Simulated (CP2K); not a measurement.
# HF (hydrogen fluoride) at PM3

What is the energy change on altering one bond length of HF (hydrogen fluoride) at PM3? 

Program for the calculation: CP2K 2026.2.

9 further runs of the same task are left out: 8 that didn't finish, 1 set aside as unsound or not needed.

**The experiment to reproduce.**

From NIST CCCBDB, for the gas: dipole moment 1.82 D.

The runs below are set against these values where they give the same quantity.

## (1) The molecule

HF: 2 atoms, total charge 0, spin state singlet. As SMILES, `F`. Geometry: relaxed at PBE0-D4/def2-TZVP.

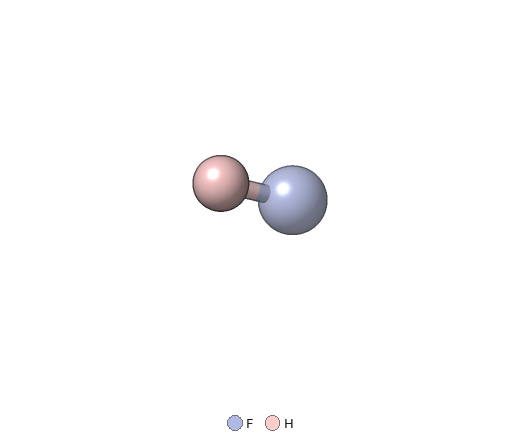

The structure, seen from a chosen angle (fluorine light blue, hydrogen pink).

## (2) The energy at PM3

File mol.inp:

```
&GLOBAL
 PROJECT mol
 RUN_TYPE ENERGY
 PRINT_LEVEL MEDIUM
&END GLOBAL
&FORCE_EVAL
 METHOD QS
 &DFT
  CHARGE 0
  MULTIPLICITY 1
  &QS
   METHOD PM3
   EPS_DEFAULT 1.0E-10
   &SE
    &COULOMB
     CUTOFF [angstrom] 50
     RC_RANGE [angstrom] 0
    &END COULOMB
    &EXCHANGE
     CUTOFF [angstrom] 50
     RC_RANGE [angstrom] 0
    &END EXCHANGE
   &END SE
  &END QS
  &POISSON
   PERIODIC NONE
   POISSON_SOLVER ANALYTIC
  &END POISSON
  &SCF
   SCF_GUESS ATOMIC
   EPS_SCF 1.0E-06
   MAX_SCF 150
   ADDED_MOS 8
   &DIAGONALIZATION
    ALGORITHM STANDARD
   &END DIAGONALIZATION
   &MIXING
    METHOD DIRECT_P_MIXING
    ALPHA 0.4
   &END MIXING
  &END SCF
  &PRINT
   &MOMENTS
    PERIODIC F
    REFERENCE COM
    MAX_MOMENT 1
   &END MOMENTS
   &MO ON
    ENERGIES T
    OCCUPATION_NUMBERS T
    NDIGITS 6
    &EACH
     QS_SCF 0
    &END EACH
    ADD_LAST NUMERIC
   &END MO
   &HIRSHFELD OFF
   &END HIRSHFELD
  &END PRINT
 &END DFT
 &SUBSYS
  &CELL
   ABC [angstrom] 16.8 16.3 16.4
   PERIODIC NONE
  &END CELL
  &COORD
   UNIT bohr
   F     -0.7369932     0.2732544    -0.3711422
   H      0.7369932    -0.2732544     0.3711422
  &END COORD
  &TOPOLOGY
   &CENTER_COORDINATES
   &END CENTER_COORDINATES
  &END TOPOLOGY
 &END SUBSYS
&END FORCE_EVAL
```

Run with:

```
OMP_NUM_THREADS=1 cp2k.psmp mol.inp > mol.out
```

Log:

```text
CP2K| version string:                                       CP2K version 2026.2
[...]
 GLOBAL| Method name                                                        CP2K
[...]
 GLOBAL| Run type                                                         ENERGY
[...]
 *** WARNING in qs_environment.F:2210 :: More added MOs requested than     ***
 *** available. The full set of unoccupied MOs will be used. Use           ***
 *** 'ADDED_MOS -1' to always use all available MOs and to get rid of this ***
[...]
                             - Atoms:                                          2
[...]
                             - Spherical basis functions:                      5
[...]
 Number of electrons:                                                          8
[...]
     1 P_Mix/Diag. 0.40E+00    0.0     0.57801925       -15.9041012933 -1.59E+01
[...]
    12 DIIS/Diag.  0.37E-07    0.0     0.00000007       -16.7714959527 -3.92E-12
  *** SCF run converged in    12 steps ***
  Core-core repulsion energy [eV]:                             74.38532258777245
  Core Hamiltonian energy [eV]:                              -791.32202646649080
  Two-electron integral energy [eV]:                          521.12217932045598
  Electronic energy [eV]:                                    -530.76093680626275
  Total energy [eV]:                                         -456.37561421849034
  Atomic reference energy [eV]:                               453.66899424425361
  Heat of formation [kcal/mol]:                               -62.41614432387809
[...]
 SE_DIPOLE| Moment [Debye]         -1.16715457       0.43274500      -0.58776705
 SE_DIPOLE| Derivative [a.u.]       0.00000000       0.00000000       0.00000000
 ENERGY| Total FORCE_EVAL ( QS ) energy [hartree]            -16.771495952732717
[...]
```

Wall time 0.22 s (1 thread of Arm Neoverse V2, shared host).

## (3) The distorted shape, same level

File job.inp:

```
&GLOBAL
  PROJECT job
  RUN_TYPE ENERGY
  PRINT_LEVEL MEDIUM
&END GLOBAL
&FORCE_EVAL
  METHOD Quickstep
  &DFT
    &QS
      METHOD PM3
      EPS_DEFAULT 1.0E-10
      &SE
        &COULOMB
          CUTOFF [angstrom] 50
          RC_RANGE [angstrom] 0
        &END COULOMB
        &EXCHANGE
          CUTOFF [angstrom] 50
          RC_RANGE [angstrom] 0
        &END EXCHANGE
      &END SE
    &END QS
    &POISSON
      PERIODIC NONE
      POISSON_SOLVER ANALYTIC
    &END POISSON
    &SCF
      SCF_GUESS ATOMIC
      EPS_SCF 1.0E-06
      MAX_SCF 150
      ADDED_MOS 8
      &DIAGONALIZATION
        ALGORITHM STANDARD
      &END DIAGONALIZATION
      &MIXING
        METHOD DIRECT_P_MIXING
        ALPHA 0.4
      &END MIXING
    &END SCF
    &PRINT
      &MOMENTS
        PERIODIC F
        REFERENCE COM
        MAX_MOMENT 1
      &END MOMENTS
      &MO ON
        ENERGIES T
        OCCUPATION_NUMBERS T
        NDIGITS 6
        &EACH
          QS_SCF 0
        &END EACH
        ADD_LAST NUMERIC
      &END MO
      &HIRSHFELD OFF
      &END HIRSHFELD
    &END PRINT
  &END DFT
  &SUBSYS
    &CELL
      ABC 16.9 16.3 16.5
      PERIODIC NONE
    &END CELL
    &COORD
      UNIT bohr
      F     -0.9581630     0.3552572    -0.4825208
      H      0.7369932    -0.2732544     0.3711422
    &END COORD
    &TOPOLOGY
      &CENTER_COORDINATES
      &END CENTER_COORDINATES
    &END TOPOLOGY
  &END SUBSYS
&END FORCE_EVAL
```

Run with:

```
OMP_NUM_THREADS=1 cp2k.psmp job.inp > job.out
```

Log:

```text
CP2K| version string:                                       CP2K version 2026.2
[...]
 GLOBAL| Method name                                                        CP2K
[...]
 GLOBAL| Run type                                                         ENERGY
[...]
 *** WARNING in qs_environment.F:2210 :: More added MOs requested than     ***
 *** available. The full set of unoccupied MOs will be used. Use           ***
 *** 'ADDED_MOS -1' to always use all available MOs and to get rid of this ***
[...]
                             - Atoms:                                          2
[...]
                             - Spherical basis functions:                      5
[...]
 Number of electrons:                                                          8
[...]
     1 P_Mix/Diag. 0.40E+00    0.0     0.60356336       -15.9862643550 -1.60E+01
[...]
    12 DIIS/Diag.  0.15E-06    0.0     0.00000028       -16.7579113094 -1.72E-09
  *** SCF run converged in    12 steps ***
  Core-core repulsion energy [eV]:                             68.34071082901558
  Core Hamiltonian energy [eV]:                              -791.95092124871655
  Two-electron integral energy [eV]:                          535.20850629097697
  Electronic energy [eV]:                                    -524.34666810322813
  Total energy [eV]:                                         -456.00595727421262
  Atomic reference energy [eV]:                               453.66899424425361
  Heat of formation [kcal/mol]:                               -53.89165200357520
[...]
 SE_DIPOLE| Moment [Debye]         -1.35227808       0.50138298      -0.68099315
 SE_DIPOLE| Derivative [a.u.]       0.00000000       0.00000000       0.00000000
 ENERGY| Total FORCE_EVAL ( QS ) energy [hartree]            -16.757911309400122
[...]
```

Run time: 0.26 s. Hardware: 1 thread of Arm Neoverse V2, shared host.

## (4) Results

At PM3:

| quantity | value |
| --- | --- |
| first shape: total energy | -16.77150 Eh |
| first shape: dipole moment | 1.38 D |
| first shape: HOMO energy | -16.19 eV |
| first shape: LUMO energy | 3.77 eV |
| first shape: HOMO–LUMO gap | 19.97 eV |
| first shape: heat of formation | -62.4 kcal/mol |
| distorted shape: total energy | -16.75791 Eh |
| distorted shape: dipole moment | 1.59 D |
| distorted shape: HOMO energy | -15.83 eV |
| distorted shape: LUMO energy | 2.53 eV |
| distorted shape: HOMO–LUMO gap | 18.35 eV |
| distorted shape: heat of formation | -53.9 kcal/mol |
| energy change with the F1–H2 bond stretched from 0.920 to 1.058 Å | 0.370 eV |

What this shows: With the F1–H2 bond stretched from 0.920 to 1.058 Å the energy rises by 0.37 eV (35.7 kJ/mol). The first shape isn't relaxed at this level, so the change isn't measured from a minimum. Experiment gives 1.82 D for the dipole moment (NIST CCCBDB), so the computed value is 0.44 D (24 %) too low.
